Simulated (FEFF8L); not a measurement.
# Fine structure above the S K edge of V₄GaS₈

V₄GaS₈, cubic, space group F4̄3m (No. 216), a = 9.661 Å. The EXAFS of one S site was computed with FEFF from the structure: scattering paths within 5 Å, amplitude factor 1. Left: the oscillations, weighted by k². Right: the size of their Fourier transform over k from 3 to 11.5 1/Å. Ticks at the foot mark the neighbours' distances.

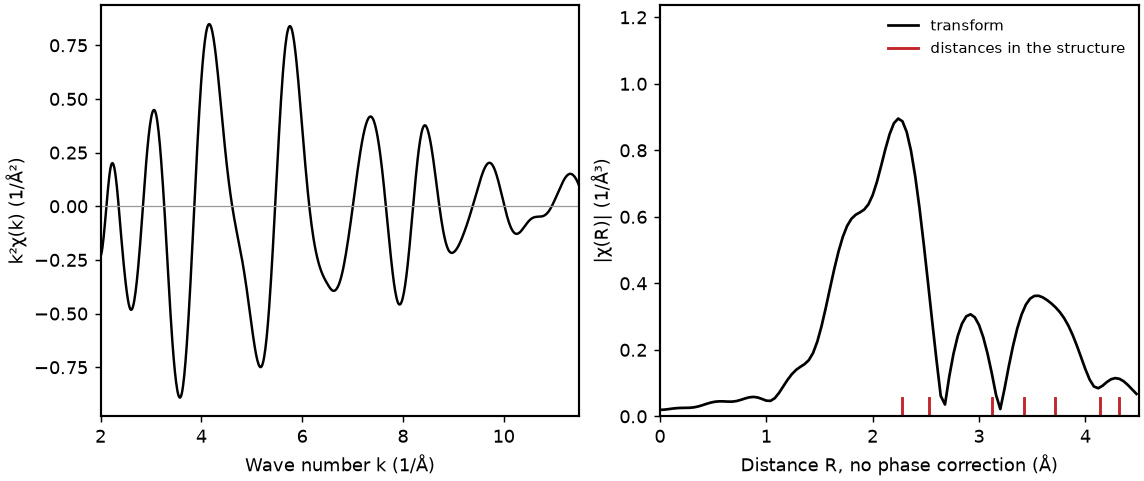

The nearest neighbours are one Ga at 2.27 Å, three V at 2.53 Å, three S at 3.12 Å and six S at 3.42 Å. The transform's peaks needn't stand at these distances: no phase correction is made, shells interfere, scattering over several neighbours adds peaks of its own, and a heavy neighbour alone can give two peaks. The crystal has two inequivalent S sites, over which a measurement averages. The damping is that of 300 K in a Debye model with an assumed Debye temperature of 400 K. One Debye temperature serves for all pairs, so stiff bonds are damped too much and soft ones too little.

Measured cost: 8.6 s on 1 thread of Arm Neoverse V1, shared host (FEFF8L, EXAFS paths, V4GaS8, core hole full).
